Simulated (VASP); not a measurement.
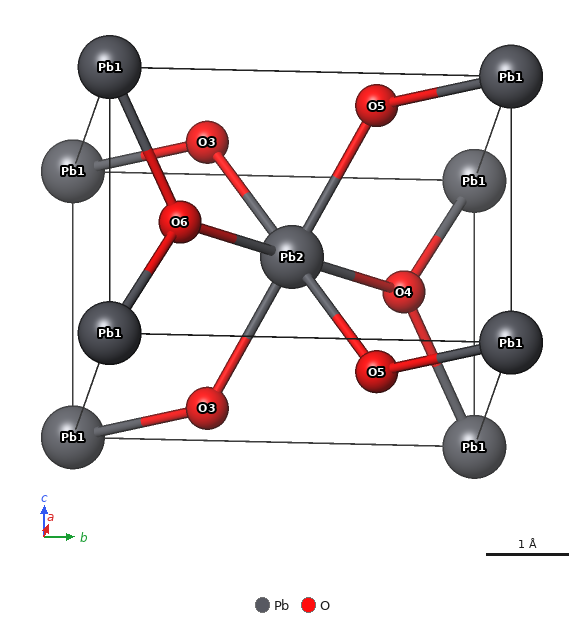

Fig. 1: The structure (ball-and-stick view of the cell of the calculation, seen at an oblique angle; atoms are numbered from 1 in the order of the input). An atom can appear more than once, as a periodic image. Near neighbours in the periodic cell (some may lie outside the picture): Pb has 6 O at 2.15 to 2.17 Å; O has 3 Pb at 2.15 to 2.17 Å.

**Run report: PbO2, efg calculation (part 1 of 2)**

- system: PbO2 (P4₂/mnm, 6 atoms in the cell)
- method: Kohn-Sham DFT of a periodic cell, PBE, VASP PAW PBE potentials, recommended, no spin polarisation (VASP 6.6.1)

The structure derives from an entry of the Crystallography Open Database. It belongs to a series of runs on one base structure; here: datasets made for the crystal in place of LAPW.

INCAR
```
SYSTEM = PbO2
ALGO = Normal ; EDIFF = 1E-8
ENCUT = 520 ; GGA = PE
ISIF = 2 ; ISMEAR = -1
LASPH = .True. ; LCHARG = .False.
LEFG = .True. ; LREAL = .False.
LWAVE = .False. ; NBANDS = 35
NELM = 100 ; PREC = Accurate
SIGMA = 0.01
```

KPOINTS
```
k-points
0
Gamma
  4 4 6
  0 0 0
```

POSCAR
```
PbO2
1.0
    4.9578000000      0.0000000000      0.0000000000
    0.0000000000      4.9578000000      0.0000000000
    0.0000000000      0.0000000000      3.3878000000
Pb O
2 4
Direct
    0.0000000000      0.0000000000      0.0000000000
    0.5000000000      0.5000000000      0.5000000000
    0.3067000000      0.3067000000      0.0000000000
    0.1933000000      0.8067000000      0.5000000000
    0.6933000000      0.6933000000      0.0000000000
    0.8067000000      0.1933000000      0.5000000000
```

Launch command:
```bash
cat potpaw_PBE.64/Pb_d/POTCAR potpaw_PBE.64/O/POTCAR > POTCAR
mpirun -np 1 vasp_std > vasp.out
```

OSZICAR
```
N       E                     dE             d eps       ncg     rms          rms(c)
DAV:   1     0.692033980235E+03    0.69203E+03   -0.25842E+04  1680   0.183E+03
DAV:   2     0.543683637081E+02   -0.63767E+03   -0.60419E+03  1842   0.502E+02
DAV:   3    -0.330632842710E+02   -0.87432E+02   -0.84852E+02  2013   0.205E+02
DAV:   4    -0.373901742777E+02   -0.43269E+01   -0.42923E+01  2152   0.483E+01
DAV:   5    -0.375368517762E+02   -0.14668E+00   -0.14643E+00  2287   0.893E+00    0.142E+01
DAV:   6    -0.317023509151E+02    0.58345E+01   -0.17882E+01  2555   0.517E+01    0.441E+00
DAV:   7    -0.317486052947E+02   -0.46254E-01   -0.17279E+00  1841   0.938E+00    0.277E+00
DAV:   8    -0.317434708929E+02    0.51344E-02   -0.36661E-01  2587   0.611E+00    0.118E+00
DAV:   9    -0.317155729479E+02    0.27898E-01   -0.79492E-02  2572   0.388E+00    0.120E-01
DAV:  10    -0.317171945336E+02   -0.16216E-02   -0.10306E-02  1858   0.542E-01    0.122E-01
DAV:  11    -0.317171573409E+02    0.37193E-04   -0.31625E-04  2644   0.177E-01    0.438E-02
DAV:  12    -0.317171488476E+02    0.84932E-05   -0.56668E-05  2508   0.551E-02    0.152E-02
DAV:  13    -0.317171450615E+02    0.37862E-05   -0.17727E-05  2526   0.528E-02    0.665E-03
DAV:  14    -0.317171456828E+02   -0.62136E-06   -0.26810E-06  2574   0.161E-02    0.220E-03
DAV:  15    -0.317171461641E+02   -0.48128E-06   -0.25567E-07  2460   0.380E-03    0.134E-04
DAV:  16    -0.317171460659E+02    0.98181E-07   -0.12695E-08  1500   0.989E-04    0.277E-04
DAV:  17    -0.317171461292E+02   -0.63255E-07   -0.25787E-09  1014   0.104E-03    0.402E-05
DAV:  18    -0.317171461327E+02   -0.35616E-08   -0.19912E-09  1005   0.332E-04
   1 F= -.31717146E+02 E0= -.31717146E+02  d E =-.695046E-06
```

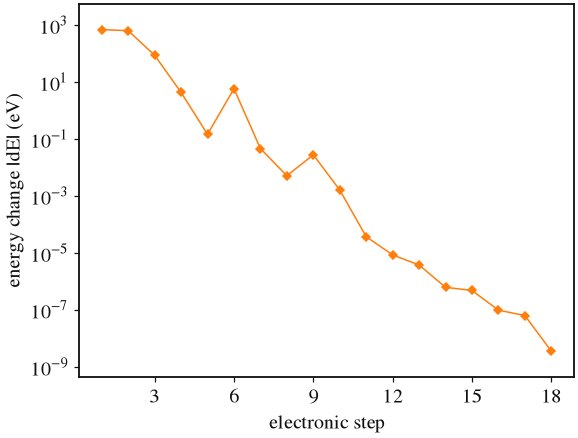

Fig. 2: Convergence of the self-consistent field: energy change |dE| against the electronic step. It takes 18 electronic steps. The density is held fixed in the first few steps, and dE rises again when its update begins.

Parts of OUTCAR
```
SYSTEM = PbO2
   EDIFF = 1E-8
   ENCUT = 520
   GGA = PE
   ISIF = 2
   ISMEAR = -1
   LASPH = .True.
   LREAL = .False.
   NELM = 100
   PREC = Accurate

 ion  position               nearest neighbor table
   1  0.000  0.000  0.000-   3 2.15   5 2.15   4 2.17   6 2.17   4 2.17   6 2.17   2 3.89   2 3.89
                             2 3.89   2 3.89   2 3.89   2 3.89   2 3.89   2 3.89
   2  0.500  0.500  0.500-   4 2.15   6 2.15   5 2.17   3 2.17   3 2.17   5 2.17   1 3.89   1 3.89
                             1 3.89   1 3.89   1 3.89   1 3.89   1 3.89   1 3.89
   3  0.307  0.307  0.000-   1 2.15   2 2.17   2 2.17
   4  0.193  0.807  0.500-   2 2.15   1 2.17   1 2.17
   5  0.693  0.693  0.000-   1 2.15   2 2.17   2 2.17
   6  0.807  0.193  0.500-   2 2.15   1 2.17   1 2.17

  LATTYP: Found a simple tetragonal cell.
 ALAT       =     4.9578000000
 C/A-ratio  =     0.6833272823

  Lattice vectors:

 A1 = (   4.9578000000,   0.0000000000,   0.0000000000)
 A2 = (   0.0000000000,   4.9578000000,   0.0000000000)
 A3 = (   0.0000000000,   0.0000000000,   3.3878000000)

Analysis of symmetry for initial positions (statically):
=====================================================================
 Subroutine PRICEL returns:
 Original cell was already a primitive cell.

 Routine SETGRP: Setting up the symmetry group for a
 simple tetragonal supercell.

 Subroutine GETGRP returns: Found 16 space group operations
 (whereof  8 operations were pure point group operations)
 out of a pool of 16 trial point group operations.

The static configuration has the point symmetry D_2h.
 The point group associated with its full space group is D_4h.

Analysis of symmetry for dynamics (positions and initial velocities):
=====================================================================
 Subroutine PRICEL returns:
 Original cell was already a primitive cell.

 Routine SETGRP: Setting up the symmetry group for a
 simple tetragonal supercell.

 Subroutine GETGRP returns: Found 16 space group operations
 (whereof  8 operations were pure point group operations)
 out of a pool of 16 trial point group operations.

The dynamic configuration has the point symmetry D_2h.
 The point group associated with its full space group is D_4h.

 Subroutine INISYM returns: Found 16 space group operations
 (whereof  8 operations are pure point group operations),
 and found     1 'primitive' translations

----------------------------------------------------------------------------------------

                                     Primitive cell

  volume of cell :      83.2714

  direct lattice vectors                    reciprocal lattice vectors
     4.957800000  0.000000000  0.000000000     0.201702368  0.000000000  0.000000000
     0.000000000  4.957800000  0.000000000     0.000000000  0.201702368  0.000000000
     0.000000000  0.000000000  3.387800000     0.000000000  0.000000000  0.295176811

  length of vectors
     4.957800000  4.957800000  3.387800000     0.201702368  0.201702368  0.295176811

  position of ions in fractional coordinates (direct lattice)
     0.000000000  0.000000000  0.000000000
     0.500000000  0.500000000  0.500000000
     0.306700000  0.306700000  0.000000000
     0.193300000  0.806700000  0.500000000
     0.693300000  0.693300000  0.000000000
     0.806700000  0.193300000  0.500000000

  ion indices of the primitive-cell ions
   primitive index   ion index
                 1           1
                 2           2
                 3           3
                 4           4
                 5           5
                 6           6

----------------------------------------------------------------------------------------

 KPOINTS: k-points

Automatic generation of k-mesh.
 Grid dimensions read from file:
 generate k-points for:    4    4    6

 Generating k-lattice:

  Cartesian coordinates                     Fractional coordinates (reciprocal lattice)
     0.050425592  0.000000000  0.000000000     0.250000000  0.000000000  0.000000000
     0.000000000  0.050425592  0.000000000     0.000000000  0.250000000  0.000000000
     0.000000000  0.000000000  0.049196135     0.000000000  0.000000000  0.166666667

  Length of vectors
     0.050425592  0.050425592  0.049196135

  Shift w.r.t. Gamma in fractional coordinates (k-lattice)
     0.000000000  0.000000000  0.000000000

 Subroutine IBZKPT returns following result:
 ===========================================

 Found     24 irreducible k-points:

 Following reciprocal coordinates:
            Coordinates               Weight
  0.000000  0.000000  0.000000      1.000000
  0.250000  0.000000  0.000000      4.000000
  0.500000  0.000000  0.000000      2.000000
  0.250000  0.250000  0.000000      4.000000
  0.500000  0.250000  0.000000      4.000000
  0.500000  0.500000  0.000000      1.000000
  0.000000  0.000000  0.166667      2.000000
  0.250000  0.000000  0.166667      8.000000
  0.500000  0.000000  0.166667      4.000000
  0.250000  0.250000  0.166667      8.000000
  0.500000  0.250000  0.166667      8.000000
  0.500000  0.500000  0.166667      2.000000
  0.000000  0.000000  0.333333      2.000000
  0.250000  0.000000  0.333333      8.000000
  0.500000  0.000000  0.333333      4.000000
  0.250000  0.250000  0.333333      8.000000
  0.500000  0.250000  0.333333      8.000000
  0.500000  0.500000  0.333333      2.000000
  0.000000  0.000000  0.500000      1.000000
  0.250000  0.000000  0.500000      4.000000
  0.500000  0.000000  0.500000      2.000000
  0.250000  0.250000  0.500000      4.000000
  0.500000  0.250000  0.500000      4.000000
  0.500000  0.500000  0.500000      1.000000
   k-points           NKPTS =     24   k-points in BZ     NKDIM =     24   number of bands    NBANDS=     35
   number of dos      NEDOS =    301   number of ions     NIONS =      6
   total plane-waves  NPLWV =  44800
   dimension x,y,z NGX =    40 NGY =   40 NGZ =   28
   dimension x,y,z NGXF=    80 NGYF=   80 NGZF=   56
   ions per type =               2   4
   NGX,Y,Z   is equivalent  to a cutoff of  13.41, 13.41, 13.74 a.u.
   NGXF,Y,Z  is equivalent  to a cutoff of  26.83, 26.83, 27.48 a.u.
 SYSTEM =  PbO2
   PREC   = accura    normal or accurate (medium, high low for compatibility)
   ISTART =      0    job   : 0-new  1-cont  2-samecut
   ICHARG =      2    charge: 1-file 2-atom 10-const
   ISPIN  =      1    spin polarized calculation?
   LNONCOLLINEAR =      F non collinear calculations
   LSORBIT =      F    spin-orbit coupling
   LASPH  =      T    aspherical Exc in radial PAW
   ENCUT  =  520.0 eV  38.22 Ry    6.18 a.u.   9.22  9.22  6.30*2*pi/ulx,y,z
   NELM   =    100;   NELMIN=  2; NELMDL= -5     # of ELM steps
   EDIFF  = 0.1E-07   stopping-criterion for ELM
   LREAL  =      F    real-space projection
   EDIFFG = 0.1E-06   stopping-criterion for IOM
   NSW    =      0    number of steps for IOM
   IBRION =     -1    ionic relax: 0-MD 1-quasi-New 2-CG
   NFREE  =      0    steps in history (QN), initial steepest desc. (CG)
   ISIF   =      2    stress and relaxation
   ISYM   =      2    0-nonsym 1-usesym 2-fastsym
   POTIM  = 0.5000    time-step for ionic-motion
   TEBEG  =    0.0;   TEEND  =   0.0 temperature during run
   PSTRESS=    0.0 pullay stress
   NELECT =      52.0000    total number of electrons
   NUPDOWN=      -1.0000    fix difference up-down
   EMIN   =  10.00;   EMAX   =-10.00  energy-range for DOS
   EFERMI =   0.00;   METHOD = LEGACY
   ISMEAR =    -1;   SIGMA  =   0.01  broadening in eV -4-tet -1-fermi 0-gaus
   EFERMI_NEDOS =   21; number of points for ismear=-14 and -15
   IALGO  =     38    algorithm
   IMIX   =      4    mixing-type and parameters
     AMIX     =   0.40;   BMIX     =  1.00
     AMIX_MAG =   1.60;   BMIX_MAG =  1.00
  volume/ion in A,a.u.               =      13.88        93.66
  Fermi-wavevector in a.u.,A,eV,Ry     =   1.399300  2.644293 26.640740  1.958039
  Thomas-Fermi vector in A             =   2.522373
   LORBIT       =      0    0 simple, 1 ext, 2 COOP (PROOUT), +10 PAW based schemes
   GGA     = PE    functional components
   LHFCALC =     F    Hartree Fock is set to
   AEXX    =    0.0000 exact exchange contribution
   IVDW    =     0    specifies the selected vdW correction
   LEPSILON=     F    determine dielectric tensor
   LRPA    =     F    only Hartree local field effects (RPA)
 non-spin polarized calculation
  energy-cutoff  :      520.00
  volume of cell :       83.27
 maximum number of plane-waves:      2262
 NGX is ok and might be reduce to    40
   NGX = 19   NGY = 19   NGZ = 13

 number of electron      52.0000015 magnetization

 Free energy of the ion-electron system (eV)
  ---------------------------------------------------
  ext. energy  EPLUGINS =         0.00000000
  ---------------------------------------------------
  free energy    TOTEN  =       -31.71714613 eV

  energy without entropy =      -31.71714544  energy(sigma->0) =      -31.71714579

 E-fermi :   4.4116     XC(G=0): -10.7183     alpha+bet :-12.5184

 val. band max:        4.3171160945   @ k =   0.0000   0.0000   0.1667
 cond. band min:       4.4987315806   @ k =   0.0000   0.0000   0.0000
 fundamental gap:      0.1816154861
 Fermi energy:         4.4115863110
```

Timing: the VASP run behind this (6 atoms in its input) took 51 s (wall time) on one MPI rank of AMD EPYC 9R45 (Zen 5). The host was shared with other jobs.
